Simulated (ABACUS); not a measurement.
# Run report: Fe, band-structure run

System: Fe (Im-3m, 1 atom in the cell).
Method: Kohn-Sham DFT of a periodic cell, HCTH407, SPMS ONCV 1.0 PBE, spin-polarised (ABACUS 3.10.1).

The structure derives from an entry of the Crystallography Open Database. It belongs to a series of runs on one base structure; here: bands on the converged density.

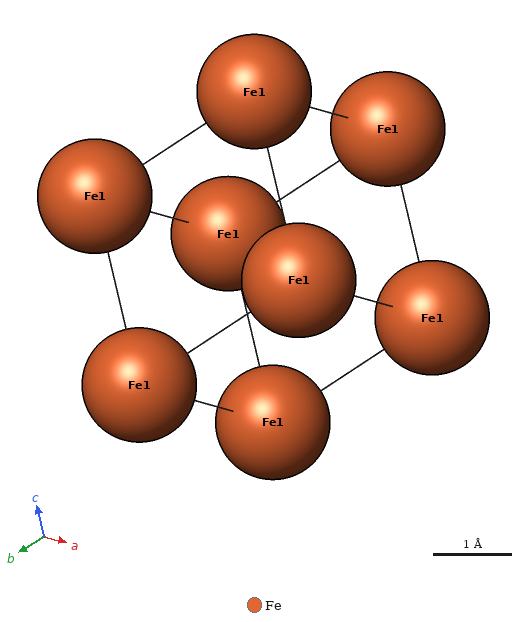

The input geometry (spheres-only view of the cell of the calculation, seen at an oblique angle; atoms are numbered from 1 in the order of the input).

**Input file**
```
INPUT_PARAMETERS
suffix              Fe
calculation         nscf
basis_type          pw
pseudo_dir          ./
symmetry            -1
dft_functional      GGA_XC_HCTH_407
ecutwfc             90.0
pseudo_rcut         10
nspin               2
nbands              20
ks_solver           dav
smearing_method     fd
smearing_sigma      0.00367493
scf_thr             1e-08
scf_nmax            100
mixing_type         broyden
mixing_beta         0.4
init_chg            file
pw_diag_thr         1e-07
out_band            1
kpar                4
```

**File STRU**
```
ATOMIC_SPECIES
Fe 55.8450 26_Fe_16_2.0_2.5_pbe_n_v1.0.upf

LATTICE_CONSTANT
1.8897261246

LATTICE_VECTORS
2.4993493200 0.0000000000 0.0000000000
-0.8331164398 2.3564091370 0.0000000000
-0.8331164398 -1.1782045681 2.0407101746

ATOMIC_POSITIONS
Direct

Fe
0.0
1
0.0000000000 0.0000000000 0.0000000000 1 1 1 mag 3
```

**File KPT**
```
K_POINTS
8
Line
0.00000000 0.00000000 0.00000000 10 // G
0.50000000 -0.50000000 0.50000000 10 // H
0.00000000 0.00000000 0.50000000 10 // N
0.00000000 0.00000000 0.00000000 10 // G
0.25000000 0.25000000 0.25000000 10 // P
0.50000000 -0.50000000 0.50000000 1 // H
0.25000000 0.25000000 0.25000000 10 // P
0.00000000 0.00000000 0.50000000 1 // N
```

Hardware: 4 threads of Intel Xeon (Sapphire Rapids), 16 GiB of memory available, shared host.

Launched with:
```bash
OMP_NUM_THREADS=1 mpirun -np 4 abacus > log
```

**Log**
```
ABACUS v3.10.1

               Atomic-orbital Based Ab-initio Computation at UStc

 ------------------------------------------------------------------------------------

 READING GENERAL INFORMATION
                           global_out_dir = OUT.Fe/
                           global_in_card = INPUT
                               pseudo_dir = ./
                              orbital_dir =
                                    DSIZE = 4
                                    GSIZE = 1

 READING UNITCELL INFORMATION
                                    ntype = 1
                  lattice constant (Bohr) = 1.88973
              lattice constant (Angstrom) = 1

 READING ATOM TYPE 1
                               atom label = Fe
                      L=0, number of zeta = 1
                      L=1, number of zeta = 1
                      L=2, number of zeta = 1
             number of atom for this type = 1
               magnetization of element 1 = 3

                        TOTAL ATOM NUMBER = 1
DIRECT COORDINATES
    atom                   x                   y                   z     mag                  vx                  vy                  vz
taud_Fe1            0.0000000000        0.0000000000        0.0000000000  3.0000        0.0000000000        0.0000000000        0.0000000000

                          Volume (Bohr^3) = 81.1065
                             Volume (A^3) = 12.0187

 Lattice vectors: (Cartesian coordinate: in unit of a_0)
             +2.49935                  +0                  +0
            -0.833116            +2.35641                  +0
            -0.833116             -1.1782            +2.04071
 Reciprocal vectors: (Cartesian coordinate: in unit of 2 pi/a_0)
            +0.400104           +0.141458           +0.245013
                   -0           +0.424375           +0.245013
                   +0                  -0           +0.490025
 The esolver type has been set to : ksdft_pw

                PAO radial cut off (Bohr) = 10

 Read in pseudopotential file is 26_Fe_16_2.0_2.5_pbe_n_v1.0.upf
                     pseudopotential type = NC
          exchange-correlation functional = PBE
                 nonlocal core correction = 1
                        valence electrons = 16
                                     lmax = 2
                           number of zeta = 4
                     number of projectors = 6
                           L of projector = 0
                           L of projector = 0
                           L of projector = 1
                           L of projector = 1
                           L of projector = 2
                           L of projector = 2
 XC functional updated to : GGA_XC_HCTH_407
          exchange-correlation functional = GGA_XC_HCTH_407
     initial pseudo atomic orbital number = 10
 The readin total magnetization is 3

 SETUP THE ELECTRONS NUMBER
            electron number of element Fe = 16
      total electron number of element Fe = 16
            AUTOSET number of electrons:  = 16
                           occupied bands = 8
                                   NBANDS = 20
                                   NLOCAL = 9

%%%%%%%%%%%%%%%%%%%%%%%%%%%%%%%%%%%%%%%%%%%%%%%%%%%%%%%%%%%%%%%%%%%%%%%%%%%%%%%%%%%%%%%%%%%%%%%%%%%%%%%%%%
 Warning: the number of valence electrons in pseudopotential > 8 for Fe: [Ar] 3d6 4s2
 Pseudopotentials with additional electrons can yield (more) accurate outcomes, but may be less efficient.
 If you're confident that your chosen pseudopotential is appropriate, you can safely ignore this warning.
%%%%%%%%%%%%%%%%%%%%%%%%%%%%%%%%%%%%%%%%%%%%%%%%%%%%%%%%%%%%%%%%%%%%%%%%%%%%%%%%%%%%%%%%%%%%%%%%%%%%%%%%%%

 SETUP THE PLANE WAVE BASIS
 energy cutoff for charge/potential (unit:Ry) = 360
            fft grid for charge/potential = [ 30, 30, 30 ]
                        fft grid division = [ 1, 1, 1 ]
        big fft grid for charge/potential = [ 30, 30, 30 ]
                                     nbxx = 27000
                                     nrxx = 27000

 SETUP PLANE WAVES FOR CHARGE/POTENTIAL
                    number of plane waves = 9405
                         number of sticks = 607

 PARALLEL PW FOR CHARGE/POTENTIAL
     PROC   COLUMNS(POT)             PW
        1            607           9405
 --------------- sum -------------------
        1            607           9405
                            number of |g| = 171
                                  max |g| = 32.4169
                                  min |g| = 0

----------- Double Check Mixing Parameters Begin ------------
mixing_type: broyden
mixing_beta: 0.4
mixing_gg0: 1
mixing_gg0_min: 0.1
mixing_beta_mag: 1.6
mixing_gg0_mag: 0
mixing_ndim: 8
----------- Double Check Mixing Parameters End ------------

 SETUP K-POINTS
                                    nspin = 2
                                   nkstot = 62
K-POINTS DIRECT COORDINATES
 KPOINTS    DIRECT_X    DIRECT_Y    DIRECT_Z  WEIGHT
       1  0.00000000  0.00000000  0.00000000  1.0000
       2  0.05000000 -0.05000000  0.05000000  1.0000
       3  0.10000000 -0.10000000  0.10000000  1.0000
       4  0.15000000 -0.15000000  0.15000000  1.0000
       5  0.20000000 -0.20000000  0.20000000  1.0000
       6  0.25000000 -0.25000000  0.25000000  1.0000
       7  0.30000000 -0.30000000  0.30000000  1.0000
       8  0.35000000 -0.35000000  0.35000000  1.0000
       9  0.40000000 -0.40000000  0.40000000  1.0000
      10  0.45000000 -0.45000000  0.45000000  1.0000
      11  0.50000000 -0.50000000  0.50000000  1.0000
      12  0.45000000 -0.45000000  0.50000000  1.0000
      13  0.40000000 -0.40000000  0.50000000  1.0000
      14  0.35000000 -0.35000000  0.50000000  1.0000
      15  0.30000000 -0.30000000  0.50000000  1.0000
      16  0.25000000 -0.25000000  0.50000000  1.0000
      17  0.20000000 -0.20000000  0.50000000  1.0000
      18  0.15000000 -0.15000000  0.50000000  1.0000
      19  0.10000000 -0.10000000  0.50000000  1.0000
      20  0.05000000 -0.05000000  0.50000000  1.0000
      21  0.00000000  0.00000000  0.50000000  1.0000
      22  0.00000000  0.00000000  0.45000000  1.0000
      23  0.00000000  0.00000000  0.40000000  1.0000
      24  0.00000000  0.00000000  0.35000000  1.0000
      25  0.00000000  0.00000000  0.30000000  1.0000
      26  0.00000000  0.00000000  0.25000000  1.0000
      27  0.00000000  0.00000000  0.20000000  1.0000
      28  0.00000000  0.00000000  0.15000000  1.0000
      29  0.00000000  0.00000000  0.10000000  1.0000
      30  0.00000000  0.00000000  0.05000000  1.0000
[... 32 further k points ...]

           k-point number in this process = 16
       minimum distributed K point number = 15
                             nks(nspin=2) = 32
                          nkstot(nspin=2) = 124

[... K-POINTS CARTESIAN COORDINATES: 32 rows ...]

[... K-POINTS DIRECT COORDINATES: 32 rows ...]

 SETUP PLANE WAVES FOR WAVE FUNCTIONS
     energy cutoff for wavefunc (unit:Ry) = 90
              fft grid for wave functions = [ 30, 30, 30 ]
                    number of plane waves = 1601
                         number of sticks = 181

 PARALLEL PW FOR WAVE FUNCTIONS
     PROC   COLUMNS(POT)             PW
        1            181           1601
 --------------- sum -------------------
        1            181           1601

 SETUP NONLOCAL PSEUDOPOTENTIALS IN PLANE WAVE BASIS
 Fe non-local projectors:
 projector 1 L=0
 projector 2 L=0
 projector 3 L=1
 projector 4 L=1
 projector 5 L=2
 projector 6 L=2
      TOTAL NUMBER OF NONLOCAL PROJECTORS = 18

 Init Non-Local PseudoPotential table :
 Init Non-Local-Pseudopotential done.

                                     npwx = 1184

 Make real space PAO into reciprocal space.
       max mesh points in Pseudopotential = 1001
     dq(describe PAO in reciprocal space) = 0.01
                                    max q = 1143

 number of pseudo atomic orbitals for Fe is 4
WARNING: norm of atomic wavefunction # 4 of atomic type Fe is 0.999905, renormalized

 -------------------------------------------
 NONSELF-CONSISTENT
 -------------------------------------------
                                 init_chg = file
 try to read charge from file
 Read in the charge density: OUT.Fe//Fe-CHARGE-DENSITY.restart

 PW ALGORITHM --------------- ION=   1  ELEC=   1--------------------------------
 k(1/124) Iter steps (avg)=10 threshold=1e-07
 k(2/124) Iter steps (avg)=9 threshold=1e-07
 k(3/124) Iter steps (avg)=10 threshold=1e-07
 k(4/124) Iter steps (avg)=10 threshold=1e-07
 k(5/124) Iter steps (avg)=10 threshold=1e-07
 k(6/124) Iter steps (avg)=11 threshold=1e-07
 k(7/124) Iter steps (avg)=28 threshold=1e-07
 k(8/124) Iter steps (avg)=22 threshold=1e-07
 k(9/124) Iter steps (avg)=13 threshold=1e-07
 k(10/124) Iter steps (avg)=13 threshold=1e-07
 k(11/124) Iter steps (avg)=15 threshold=1e-07
 k(12/124) Iter steps (avg)=13 threshold=1e-07
 k(13/124) Iter steps (avg)=12 threshold=1e-07
 k(14/124) Iter steps (avg)=12 threshold=1e-07
 k(15/124) Iter steps (avg)=17 threshold=1e-07
 k(16/124) Iter steps (avg)=14 threshold=1e-07
 k(17/124) Iter steps (avg)=10 threshold=1e-07
 k(18/124) Iter steps (avg)=9 threshold=1e-07
 k(19/124) Iter steps (avg)=9 threshold=1e-07
 k(20/124) Iter steps (avg)=10 threshold=1e-07
 k(21/124) Iter steps (avg)=10 threshold=1e-07
 k(22/124) Iter steps (avg)=17 threshold=1e-07
 k(23/124) Iter steps (avg)=23 threshold=1e-07
 k(24/124) Iter steps (avg)=15 threshold=1e-07
 k(25/124) Iter steps (avg)=17 threshold=1e-07
 k(26/124) Iter steps (avg)=17 threshold=1e-07
 k(27/124) Iter steps (avg)=24 threshold=1e-07
 k(28/124) Iter steps (avg)=16 threshold=1e-07
 k(29/124) Iter steps (avg)=12 threshold=1e-07
 k(30/124) Iter steps (avg)=16 threshold=1e-07
 k(31/124) Iter steps (avg)=13 threshold=1e-07
 k(32/124) Iter steps (avg)=22 threshold=1e-07
[... levels at 32 k points of this process ...]

          total magnetism (Bohr mag/cell) = 2.66467
       absolute magnetism (Bohr mag/cell) = 3.05007
                        nelec for spin up = 9.33233
                      nelec for spin down = 6.66767

 Density error is 0.00000000000
                          Error Threshold = 1.00000000000e-07
----------------------------------------------------------
     Energy           Rydberg                 eV
----------------------------------------------------------
 E_KohnSham     -235.3994499117      -3202.7738248642
 E_KS(sigma->0) -235.3989722623      -3202.7673261106
 E_Harris       -235.3994499117      -3202.7738248642
 E_band         -16.0082121774       -217.8029004054
 E_one_elec     -82.5937106959       -1123.7450844277
 E_Hartree      50.5556305719        687.8446417613
 E_xc           -32.5341334222       -442.6495940347
 E_Ewald        -170.8262810666      -2324.2107906558
 E_entropy(-TS) -0.0009552988        -0.0129975073
 E_descf        0.0000000000         0.0000000000
 E_exx          0.0000000000         0.0000000000
 E_Fermi        1.3776880918         18.7444081147
----------------------------------------------------------

 charge density convergence is achieved
 final etot is -3202.7738249 eV
 EFERMI = 18.744408115 eV

 STATE ENERGY(eV) AND OCCUPATIONS    NSPIN == 2
SPIN UP :
 1/16 kpoint (Cartesian) = 0.0000 0.0000 0.0000 (1157 pws)
       1       -69.8026      0.0161290
       2       -36.1908      0.0161290
       3       -36.1908      0.0161290
       4       -36.1908      0.0161290
       5        10.7730      0.0161290
       6        15.4425      0.0161290
       7        15.4425      0.0161290
       8        15.4425      0.0161290
       9        16.6045      0.0161290
      10        16.6045      0.0161290
      11        42.9731        0.00000
      12        42.9731        0.00000
      13        42.9731        0.00000
      14        47.6384        0.00000
      15        47.6384        0.00000
      16        49.9062        0.00000
      17        49.9062        0.00000
      18        49.9062        0.00000
      19        50.4431        0.00000
      20        50.4431        0.00000

 2/16 kpoint (Cartesian) = 0.020005 -0.014146 0.024501 (1177 pws)
       1       -69.7996      0.0161290
       2       -36.2013      0.0161290
       3       -36.1963      0.0161290
       4       -36.1963      0.0161290
       5        10.9703      0.0161290
       6        15.4446      0.0161290
       7        15.4446      0.0161290
       8        15.4907      0.0161290
       9        16.5290      0.0161290
      10        16.6349      0.0161290
      11        41.7011        0.00000
      12        42.7248        0.00000
      13        42.7248        0.00000
      14        46.1040        0.00000
      15        48.0466        0.00000
      16        48.0466        0.00000
      17        49.3581        0.00000
      18        49.9688        0.00000
      19        51.6887        0.00000
      20        52.9863        0.00000

 3/16 kpoint (Cartesian) = 0.040010 -0.028292 0.049003 (1165 pws)
       1       -69.7911      0.0161290
       2       -36.2305      0.0161290
       3       -36.2122      0.0161290
       4       -36.2122      0.0161290
       5        11.5416      0.0161290
       6        15.4612      0.0161290
       7        15.4612      0.0161290
       8        15.6312      0.0161290
       9        16.3085      0.0161290
      10        16.7266      0.0161290
      11        39.6968        0.00000
      12        41.5894        0.00000
      13        41.5894        0.00000
      14        43.6840        0.00000
      15        47.3339        0.00000
      16        47.3339        0.00000
      17        50.1624        0.00000
      18        52.6975        0.00000
      19        53.3527        0.00000
      20        56.1328        0.00000

 4/16 kpoint (Cartesian) = 0.060016 -0.042437 0.073504 (1164 pws)
       1       -69.7780      0.0161290
       2       -36.2717      0.0161290
       3       -36.2373      0.0161290
       4       -36.2373      0.0161290
       5        12.4102      0.0161290
       6        15.5179      0.0161290
       7        15.5179      0.0161290
       8        15.8515      0.0161290
       9        15.9617      0.0161290
      10        16.9015      0.0161290
      11        37.9061        0.00000
      12        39.6030        0.00000
      13        39.6030        0.00000
      14        41.3640        0.00000
      15        48.0362        0.00000
      16        48.0362        0.00000
      17        50.5039        0.00000
      18        54.7241        0.00000
      19        56.6839        0.00000
      20        59.5577        0.00000

 5/16 kpoint (Cartesian) = 0.080021 -0.056583 0.098005 (1184 pws)
       1       -69.7621      0.0161290
       2       -36.3168      0.0161290
       3       -36.2694      0.0161290
       4       -36.2694      0.0161290
       5        13.3809      0.0161290
       6        15.5209      0.0161290
       7        15.6460      0.0161290
       8        15.6460      0.0161290
       9        16.1317      0.0161290
      10        17.2806      0.0161290
      11        36.4546        0.00000
      12        37.3592        0.00000
      13        37.3592        0.00000
      14        39.3980        0.00000
      15        49.5474        0.00000
      16        49.5474        0.00000
      17        51.0182        0.00000
      18        55.6367        0.00000
      19        59.3174        0.00000
      20        61.1461        0.00000

 6/16 kpoint (Cartesian) = 0.10003 -0.070729 0.12251 (1180 pws)
       1       -69.7452      0.0161290
       2       -36.3578      0.0161290
       3       -36.3055      0.0161290
       4       -36.3055      0.0161290
       5        14.0725      0.0161290
       6        15.0299      0.0161290
       7        15.8694      0.0161290
       8        15.8694      0.0161290
       9        16.4455      0.0161290
      10        18.1785      0.0161288
      11        35.1481        0.00000
      12        35.1481        0.00000
      13        35.3372        0.00000
      14        37.8931        0.00000
      15        51.5477        0.00000
      16        51.5477        0.00000
      17        51.7337        0.00000
      18        53.4604        0.00000
      19        58.0818        0.00000
      20        66.0243        0.00000

[... levels at 26 further k points ...]

 --------------------------------------------
 !FINAL_ETOT_IS -3202.773824864202 eV
 --------------------------------------------

 Output bands in file: OUT.Fe/BANDS_1.dat

 Output bands in file: OUT.Fe/BANDS_2.dat
```

**Standard output**
```
ABACUS v3.10.1

               Atomic-orbital Based Ab-initio Computation at UStc

 dft_functional readin is: GGA_XC_HCTH_407
 dft_functional in pseudopot file is: PBE
 Please make sure this is what you need

%%%%%%%%%%%%%%%%%%%%%%%%%%%%%%%%%%%%%%%%%%%%%%%%%%%%%%%%%%%%%%%%%%%%%%%%%%%%%%%%%%%%%%%%%%%%%%%%%%%%%%%%%
 Warning: the number of valence electrons in pseudopotential > 8 for Fe: [Ar] 3d6 4s2
 Pseudopotentials with additional electrons can yield (more) accurate outcomes, but may be less efficient.
 If you're confident that your chosen pseudopotential is appropriate, you can safely ignore this warning.
%%%%%%%%%%%%%%%%%%%%%%%%%%%%%%%%%%%%%%%%%%%%%%%%%%%%%%%%%%%%%%%%%%%%%%%%%%%%%%%%%%%%%%%%%%%%%%%%%%%%%%%%%

 UNIFORM GRID DIM        : 30 * 30 * 30
 UNIFORM GRID DIM(BIG)   : 30 * 30 * 30
func,idGGA_XC_HCTH_407 164
 ---------------------------------------------------------
 ---------------------------------------------------------
 SPIN    KPOINTS         PROCESSORS  THREADS
 2       124             4           4
 ---------------------------------------------------------
 Use plane wave basis
 ---------------------------------------------------------
 ELEMENT NATOM       XC
 Fe      1
 ---------------------------------------------------------
 Initial plane wave basis and FFT box
 ---------------------------------------------------------
 -------------------------------------------
 NONSELF-CONSISTENT :
 -------------------------------------------
 START CHARGE      : file
 ITER      TMAG       AMAG        ETOT/eV          EDIFF/eV         DRHO     TIME/s
 DA1      2.66e+00   3.05e+00  -3.20277382e+03   0.00000000e+00   0.0000e+00   4.04
```

**Summary**

- outcome: converged
- space group (tolerance 0.01 Å): Im-3m (229)
- electrons treated: 16
- Fermi energy of the self-consistent step: 18.442 eV
- net moment of the cell: 2.66 μB
- integrated absolute moment: 3.05 μB
- wall time: 4.5 s (CPU time 18 s)
- peak memory: 0.36 GiB
